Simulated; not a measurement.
**Single-point calculation, with input and output: Ni**

Ni (2 atoms in the cell), computed with DFT r2SCAN, scalar-relativistic, plane waves, PAW, spin-polarised.

The structure derives from a Materials Project entry. It belongs to a series of runs on one base structure; here: a zone-boundary wave of random shape, sigma 0.05 A. Figures and captions count atoms from 1; the log counts them from 0 in places.

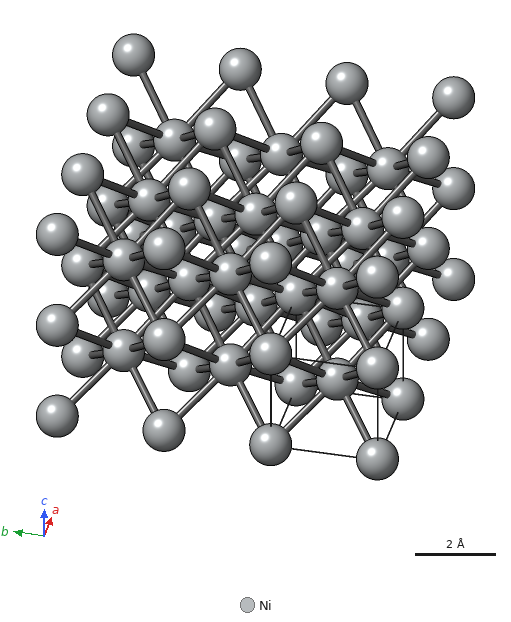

Fig. 1: The input geometry (ball-and-stick view of the cell of the calculation, repeated 3 × 3 × 2, seen at an oblique angle). An atom can appear more than once, as a periodic image. Near neighbours in the periodic cell (some may lie outside the picture): Ni has 8 Ni at 2.32 to 2.48 Å.

### Input
```yaml
crystal:
  lattice:
    - [0.0, -2.766076347, 0.0]
    - [-2.766076347, 0.0, 0.0]
    - [0.0, 0.0, -2.766076347]
  atoms:
    - { symbol: Ni, position: [0.5060982954, 0.499350127, 0.481274884], spin: 0.76 }
    - { symbol: Ni, position: [-0.0060982954, 0.000649873, 0.018725116], spin: 0.76 }
basis:
  ecutwfc: 500
kpoints:
  mp_grid: { grid: [12, 12, 12] }
hamiltonian:
  xc: r2scan
scf:
  occupations: { method: gaussian, width: 0.15 }
output:
  forces: true
  stress: true
  eigenvalues: true
  populations: true
magnetization:
  spin_polarized: true
```

Hardware: 2 threads of Intel Xeon @ 2.70GHz, 189 GiB of memory available, shared host.

Command:
```bash
dft run input.yaml --threads 2 --pin off --max-ram 5120MiB --backend cpu --events-out ev --progress --plain --runs-dir out
```

### Log
```
Engine: dft, x86_64-unknown-linux-gnu
Pseudopotentials: kind: paw
Pseudopotential: Ni, paw, valence charge 18, recommended cutoff 500 eV (meta_gga), Ni.paw
Functional definition: r2SCAN
  parameter k0 = 0.174
  parameter k1 = 0.065
  parameter a1 = 4.9479
  exchange = r2scan_x(k0 = k0, k1 = k1, a1 = a1)
  correlation = r2scan_c
Crystal: 2 atoms, lattice volume = 21.164 Å³
Basis set: ecut = 500 eV, 515 PW (Γ), exchange–correlation on 96×96×96 points (64 copies of the dense FFT grid, shifted against one another)
Bands: 23, of which v1, the nominal top of the filled ones, is band 18 counted from 1 (17 counted from 0)
Symmetry: 2 space group operations
Space group: P-1 (ITA 2), of the structure as read, at distance tolerance 2.8e-5 Å
Magnetic group: BNS 2.4 (UNI 4), of the structure as read, at distance tolerance 2.8e-5 Å
k-points: 868 of 1728
Non-local potential: Ni, projectors of the file, l = 0: 3, l = 1: 2, l = 2: 3, l = 3: 1
PAW form: soft (Blöchl's): semilocal exchange-correlation on the pseudo side does not see the compensation charge
PAW frozen core: Ni, regenerated for the run's functional (the file was generated under x = pbe(κ = 0.804, μ = 0.2195149727645171), c = pbe(β = 0.06672455060314922))
PAW one-centre angular grid: Ni, 590 points (default); XC on 160 Gauss nodes
Initial density: superposition of atomic densities (chi_scale 0.1, normalization cell)
Starting moments: Σ|m| = 1.52 μB on 2 of 2 sites
Initial wavefunctions: pseudopotential atomic-orbital guess
Functional: x = r2scan, c = r2scan; τ floored in thin density (d = 2e-4 eV/Å³)
iter 1 solved again at ethr=1.41e-3 eV; its pass at ethr=3.10e-3 eV (dr2=5.09e-1 eV) is discarded
SCF iter   1: F=—  HF=-11688.343738 eV  |F-HF|=—  |Δ(HF+E_count)|=         —  Δρ=5.21e-2 (↑1.22e-2 ↓5.21e-2)  dr2=3.76e-1  dr2_τ=1.00e-2  dr2_m=1.50e-1  M=1.558 μB ∫|m|=1.670 μB  β_m=1.00  ethr=1.41e-3  ⟨swp⟩=3.6  Hψ=233069  notcnv=0  defer=3
Mixer restart at iter 1: flushing history
preconditioner: auto → none  [metal: Δε(μ)=0.000 eV  Ē_g=10.119 eV  σ=0.150 eV  W_gap=0.00  n_scr=6 (ndim 8)  ℏωp=36.1 eV  f_vac=0.000  D(μ)=4.49/eV (n_scr^D=80)  sad-step TF]
SCF iter   2: F=—  HF=-11688.259008 eV  |F-HF|=—  |Δ(HF+E_count)|=   8.47e-2  Δρ=1.18e-2 (↑1.10e-2 ↓1.18e-2)  dr2=2.99e-2  dr2_τ=8.20e-4  dr2_m=1.34e-3  M=1.514 μB ∫|m|=1.697 μB  β_m=1.00  ethr=1.05e-3  ⟨swp⟩=4.4  Hψ=88279  notcnv=0  defer=17  κ⁻¹=1.0e0(r=1)
SCF iter   3: F=—  HF=-11689.013648 eV  |F-HF|=—  |Δ(HF+E_count)|=         —  Δρ=1.03e-1 (↑3.79e-2 ↓1.03e-1)  dr2=4.07e-1  dr2_τ=7.06e-3  dr2_m=8.71e-1  M=2.214 μB ∫|m|=2.396 μB  β_m=1.00  ethr=8.31e-5  ⟨swp⟩=2.4  Hψ=85413  notcnv=0  defer=491
Mixer restart at iter 3: flushing history
SCF iter   4: F=—  HF=-11691.402069 eV  |F-HF|=—  |Δ(HF+E_count)|=    2.39e0  Δρ=1.66e-1 (↑7.28e-2 ↓1.66e-1)  dr2=6.56e0  dr2_τ=7.51e-3  dr2_m=4.88e-1  M=1.517 μB ∫|m|=1.798 μB  β_m=0.95  ethr=1.39e-4  ⟨swp⟩=4.2  Hψ=116360  notcnv=0  defer=499
SCF iter   5: F=—  HF=-11689.964009 eV  |F-HF|=—  |Δ(HF+E_count)|=    1.44e0  Δρ=3.46e-2 (↑1.54e-2 ↓3.46e-2)  dr2=2.00e-1  dr2_τ=1.59e-2  dr2_m=2.54e-2  M=1.714 μB ∫|m|=1.984 μB  β_m=1.00  ethr=1.39e-4  ⟨swp⟩=4.1  Hψ=131541  notcnv=0  defer=478  κ⁻¹=1.0e0(r=1)
SCF iter   6: F=—  HF=-11690.516454 eV  |F-HF|=—  |Δ(HF+E_count)|=         —  Δρ=6.37e-2 (↑1.65e-2 ↓6.37e-2)  dr2=1.10e-1  dr2_τ=2.73e-3  dr2_m=2.20e-1  M=1.492 μB ∫|m|=1.778 μB  β_m=1.00  ethr=1.39e-4  ⟨swp⟩=2.4  Hψ=91568  notcnv=0  defer=422
Mixer restart at iter 6: flushing history
SCF iter   7: F=—  HF=-11690.376244 eV  |F-HF|=—  |Δ(HF+E_count)|=   1.40e-1  Δρ=4.81e-2 (↑1.97e-2 ↓4.81e-2)  dr2=5.35e-1  dr2_τ=4.88e-4  dr2_m=4.54e-2  M=1.304 μB ∫|m|=1.597 μB  β_m=1.00  ethr=1.39e-4  ⟨swp⟩=2.5  Hψ=86039  notcnv=0  defer=463
SCF iter   8: F=—  HF=-11690.273114 eV  |F-HF|=—  |Δ(HF+E_count)|=   1.03e-1  Δρ=1.03e-2 (↑6.29e-3 ↓1.03e-2)  dr2=2.43e-2  dr2_τ=1.30e-3  dr2_m=1.22e-3  M=1.350 μB ∫|m|=1.628 μB  β_m=1.00  ethr=1.39e-4  ⟨swp⟩=2.7  Hψ=91015  notcnv=0  defer=630  κ⁻¹=1.0e0(r=1)
SCF iter   9: F=—  HF=-11690.281276 eV  |F-HF|=—  |Δ(HF+E_count)|=   8.16e-3  Δρ=5.67e-3 (↑1.59e-3 ↓5.67e-3)  dr2=6.96e-3  dr2_τ=9.14e-6  dr2_m=1.22e-3  M=1.312 μB ∫|m|=1.594 μB  β_m=1.00  ethr=6.74e-5  ⟨swp⟩=2.4  Hψ=79164  notcnv=0  defer=622  κ⁻¹=8.1e-4(r=2)
SCF iter  10: F=—  HF=-11690.293451 eV  |F-HF|=—  |Δ(HF+E_count)|=   1.22e-2  Δρ=2.92e-3 (↑9.24e-4 ↓2.92e-3)  dr2=1.93e-3  dr2_τ=3.28e-6  dr2_m=3.35e-4  M=1.294 μB ∫|m|=1.572 μB  β_m=1.00  ethr=1.93e-5  ⟨swp⟩=1.5  Hψ=49905  notcnv=0  defer=622  κ⁻¹=9.9e-5(r=3)
SCF iter  11: F=—  HF=-11690.306953 eV  |F-HF|=—  |Δ(HF+E_count)|=   1.35e-2  Δρ=1.09e-3 (↑5.15e-4 ↓1.09e-3)  dr2=2.08e-4  dr2_τ=7.75e-7  dr2_m=5.35e-5  M=1.263 μB ∫|m|=1.534 μB  β_m=1.00  ethr=5.35e-6  ⟨swp⟩=2.0  Hψ=68588  notcnv=0  defer=622  κ⁻¹=1.1e-5(r=4)
SCF iter  12: F=—  HF=-11690.309089 eV  |F-HF|=—  |Δ(HF+E_count)|=   2.14e-3  Δρ=3.65e-4 (↑3.47e-4 ↓3.65e-4)  dr2=1.28e-5  dr2_τ=2.34e-7  dr2_m=9.98e-6  M=1.253 μB ∫|m|=1.518 μB  β_m=1.00  ethr=5.77e-7  ⟨swp⟩=2.0  Hψ=69827  notcnv=0  defer=622  κ⁻¹=4.2e-6(r=5)
SCF iter  13: F=—  HF=-11690.309477 eV  |F-HF|=—  |Δ(HF+E_count)|=   3.88e-4  Δρ=2.45e-4 (↑8.70e-5 ↓2.45e-4)  dr2=4.39e-6  dr2_τ=3.08e-8  dr2_m=3.97e-6  M=1.249 μB ∫|m|=1.512 μB  β_m=1.00  ethr=3.57e-8  ⟨swp⟩=2.4  Hψ=72669  notcnv=0  defer=622  κ⁻¹=3.8e-7(r=6)
SCF iter  14: F=—  HF=-11690.309562 eV  |F-HF|=—  |Δ(HF+E_count)|=   8.47e-5  Δρ=6.68e-5 (↑4.78e-5 ↓6.68e-5)  dr2=2.23e-7  dr2_τ=9.82e-9  dr2_m=2.55e-7  M=1.248 μB ∫|m|=1.510 μB  β_m=1.00  ethr=1.22e-8  ⟨swp⟩=2.0  Hψ=67045  notcnv=0  defer=622  κ⁻¹=8.3e-8(r=7)
SCF iter  15: F=—  HF=-11690.309584 eV  |F-HF|=—  |Δ(HF+E_count)|=   2.23e-5  Δρ=4.86e-5 (↑4.16e-5 ↓4.86e-5)  dr2=9.14e-8  dr2_τ=3.45e-9  dr2_m=2.15e-7  M=1.247 μB ∫|m|=1.509 μB  β_m=1.00  ethr=6.19e-10  ⟨swp⟩=2.7  Hψ=75028  notcnv=0  defer=622  κ⁻¹=2.2e-8(r=8)
SCF iter  16: F=—  HF=-11690.309597 eV  |F-HF|=—  |Δ(HF+E_count)|=   1.32e-5  Δρ=1.64e-5 (↑1.20e-5 ↓1.64e-5)  dr2=5.89e-8  dr2_τ=5.46e-10  dr2_m=7.28e-9  M=1.246 μB ∫|m|=1.508 μB  β_m=1.00  ethr=2.54e-10  ⟨swp⟩=3.2  Hψ=94446  notcnv=0  defer=622  κ⁻¹=1.7e-7(r=8)
SCF iter  17: F=-11690.309598 eV  HF=-11690.309598 eV  |F-HF|=2.38e-8  |Δ(HF+E_count)|=   5.01e-7  Δρ=2.95e-6 (↑2.95e-6 ↓2.86e-6)  dr2=1.72e-9  dr2_τ=2.54e-11  dr2_m=2.54e-11  M=1.246 μB ∫|m|=1.507 μB  ethr=1.64e-10  ⟨swp⟩=5.0  Hψ=181083  notcnv=0
SCF 1 converged in 17 iterations: F = -11690.309598 eV  dr2 = 1.72e-9
  greatest PAW one-centre occupation: 1.001 electrons in one spin orbital (limit 2), on the Ni atom at site 1 (counted from 0), in its partial waves of l = 1
```

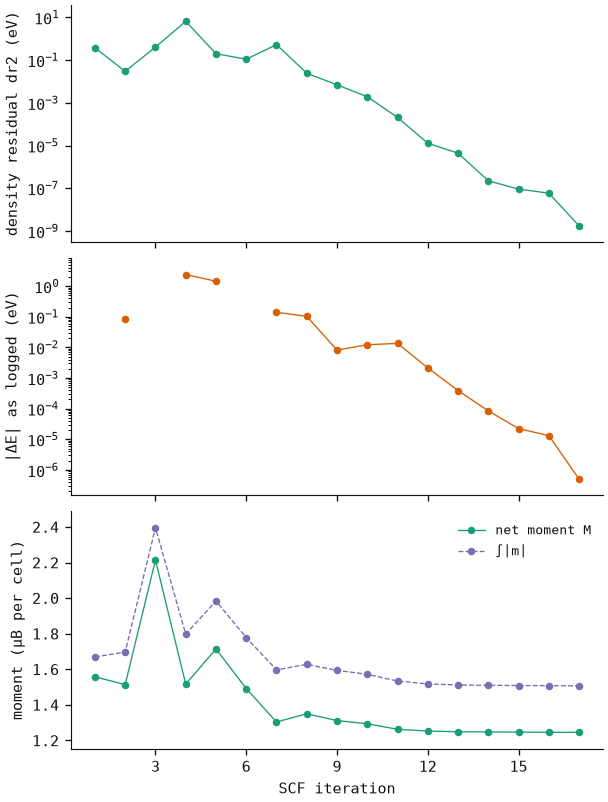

Fig. 2: Convergence of the self-consistent field: density residual dr2, size of the energy change and magnetic moment against the SCF iteration. The residual falls unevenly and jumps up by a factor of two or more 3 times on the way down. The net moment goes from 1.6 to 1.2 μB per cell, with excursions between 1.2 and 2.2 on the way.

```
this state was not tested for a lower state beside it, because the mixer in use, unlike msr1, does not test its closes by its own steps (another_mixer; see scf.mixing.algorithm and scf.lower_state_search)
SCF converged after 17 iterations
Magnetization: 1.2461 μB (18.6231 up, 17.3769 down)
Absolute magnetization: 1.5092 μB (∫|ρ↑−ρ↓|, with the PAW one-centre terms)
Spin contamination: 0.0302 ħ² per cell (⟨S²⟩ above its minimum at these occupations)
Per-site moments (μB) at R_I (Å): [(0.6830876030141051, 0.9550479245580031), (0.6830876030141053, 0.9550479245580031)]
Free energy (F): -11690.309598 eV
Harris-Foulkes:  -11690.309598 eV  (|F-HF|=2.38e-8)
Internal energy: -11690.284367 eV  (E = F + TS)
E sigma→0 (E₀):  -11690.296982 eV
Entropy (-TS):   -0.025231 eV (-12.615 meV/atom)
Fermi energy:    18.552171 eV
--- Per-component energies (eV) ---
  E_band       = -596.471029
  E_kinetic    = 565.510854
  E_local      = -6811.681605  (includes V_loc(G=0)·N_el)
  E_nonlocal   = 1283.459676
  E_hartree    = 2853.821746
  E_xc         = -157.563097
  E_vxc        = -233.889690  (∫ρ·V_xc dr)
  E_paw        = -3290.482437  (= ΣΔE_a)
  E_vpaw       = -1124.836579  (= ΣTr[D̂ρ^β])
  E_aug_tail   = 0.000464  (compensation charges beyond the density's cutoff)
  E_vtau       = 17.324911  (kinetic-family band-sum trace: ∫τ·v_τ [+ j·A + Jᵃ·Aᵃ] dr)
  E_ewald      = -6132.749831
  E_core_change = -0.600137  (= ΣΔE_core)
  E_smearing   = -0.025231  (= −TS)
  E_closure    = -0.000000  (closes the sum)
  Σ components = -11690.309598   (vs F -11690.309598, Δ=0.00e0)
--- Forces (eV/Å), atoms counted from 1 ---
  atom   1  Ni    -0.02588382     0.24279167    -0.73358771
  atom   2  Ni     0.02588382    -0.24279167     0.73358771
  max |Σ_I F_I| component: 0.00e0 eV/Å
--- Stress (GPa, compression-positive) ---
        1.579761      -0.028072       0.083431
       -0.028071       1.481347      -0.780353
        0.083436      -0.780391       0.726836
  P = ⅓ Tr σ = 1.2626 GPa (12.626 kbar)
--- Band table (eV; the first three rows and the last of 1736) ---
  k-point 0 ↑: bands = ["-88.8367", "-88.7588", "-47.7937", "-47.7928", "-47.7792", "-47.5971", "-47.5970", "-47.5956", "9.0167", "13.8203", "13.8633", "15.7341", "15.8096", "15.8131", "17.3229", "17.3961", "17.8942", "17.8962", "17.9355", "28.8591", "28.8694", "28.9562", "34.6921"]
  k-point 1 ↑: bands = ["-88.8353", "-88.7599", "-47.7910", "-47.7897", "-47.7781", "-47.6017", "-47.5999", "-47.5993", "9.1691", "13.8791", "13.9139", "15.7605", "15.8086", "15.8190", "17.3358", "17.3476", "17.7963", "17.7981", "17.8971", "27.7691", "29.1254", "29.1349", "34.7862"]
  k-point 2 ↑: bands = ["-88.8314", "-88.7629", "-47.7841", "-47.7806", "-47.7735", "-47.6173", "-47.6082", "-47.6076", "9.6192", "14.0452", "14.0523", "15.7932", "15.8110", "15.8860", "17.1632", "17.4120", "17.5285", "17.5394", "17.7938", "25.5116", "29.8864", "29.8937", "34.9556"]
  k-point 867 ↓: bands = ["-87.6619", "-87.6619", "-46.6635", "-46.6624", "-46.6161", "-46.6143", "-46.5732", "-46.5724", "15.7086", "15.7092", "15.7305", "15.7318", "15.7513", "15.7529", "18.1972", "18.1975", "18.2174", "18.2178", "26.8489", "26.8631", "27.2719", "27.2908", "27.7860"]
--- Löwdin populations: 2 sites ---
  site symbol       q [e]    m [muB]
     0     Ni     17.7823     0.6648
     1     Ni     17.7823     0.6648
  spilling = 0.012095 (of n_electrons = 36.000000)
```

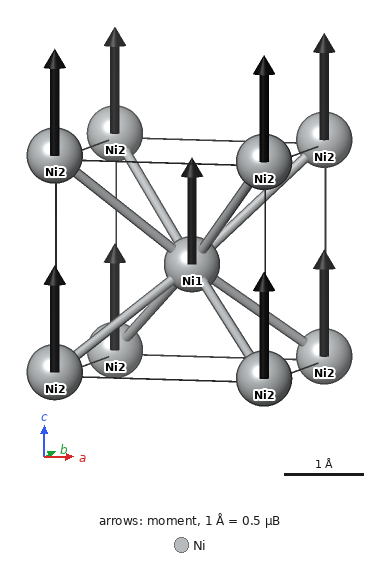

Fig. 3: Magnetic moments of the sites as black arrows (ball-and-stick view of the cell of the calculation, seen slightly off an axis; atoms are numbered from 1 in the order of the input); small moments hardly show. The run is collinear, so the axis drawn is arbitrary. Site moments: Ni1, Ni2 (0.68 μB). They are counted near the atoms and needn't add up to the moment of the cell.

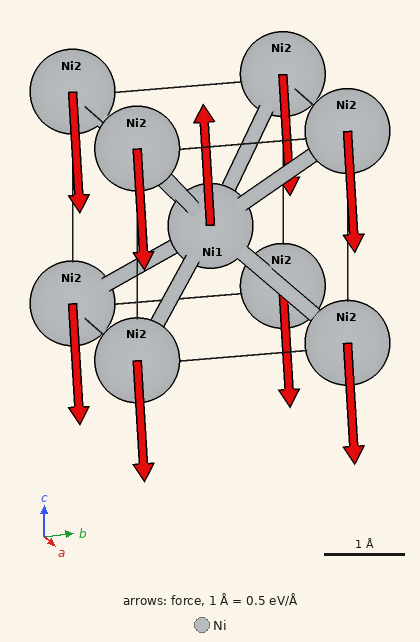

Fig. 4: Forces on the atoms as red arrows (ball-and-stick view of the cell of the calculation, seen slightly off an axis; atoms are numbered from 1 in the order of the input). The largest act on Ni1, Ni2 (0.77 eV/Å). The geometry is not a stationary point of this energy.

### Key numbers

| quantity | value |
| --- | --- |
| outcome | converged |
| space group (tolerance 0.01 Å) | P2₁/m (11) |
| electrons treated | 36 |
| free energy | −11690.3096 eV |
| Fermi energy | 18.552 eV |
| gap on the k-point mesh | none (metallic) |
| net moment of the cell | 1.25 μB |
| integrated absolute moment | 1.51 μB |
| pressure | 1.26 GPa |
| largest force (length of the vector) | 0.773 eV/Å |
| wall time | 2.3 min (CPU time 4.2 min) |
| peak memory | 1.1 GiB |

### Remarks

The electronic state found may not be the lowest one. Warnings of the run: the state was not tested for a lower one.
